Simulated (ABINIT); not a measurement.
# Bands of Rb₂Te along high-symmetry lines

Rb₂Te in the cubic space group Fm3̄m, a = 8.562 Å. The bands below were computed with LDA in ABINIT (a plane-wave cutoff of 1061 eV). Dots are the computed points. Zero is the top of the valence band.

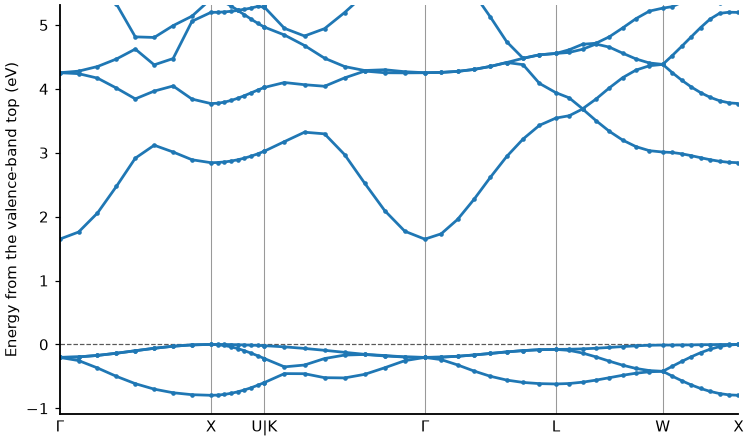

## Exercises

1. Where on the path does the valence band peak?
2. Where does the lowest empty state lie?
3. Is the gap on this path direct, and how large is it?

## Answers

1. At X.
2. At Γ.
3. Indirect, 1.65 eV; the smallest vertical gap is 1.85 eV.

LDA as a rule gives too small a gap, so the measured one is probably larger. The run leaves out spin–orbit coupling, which for Te splits and shifts bands noticeably. Whether Rb₂Te takes this structure at room conditions isn't tested here.

Measured cost of this study's runs, whether or not they are used above (ABINIT, LDA, Rb2Te, 3 atoms, cutoff 39 Ha), all on 8 MPI ranks of Arm Neoverse N1, shared host:

| run | k-mesh | wall time |
| --- | --- | --- |
| SCF | 4×4×4 | 40 s |
| bands | – | 2 min |

Each time is that of one step. Some steps read the files of earlier runs, which need not all be listed here.
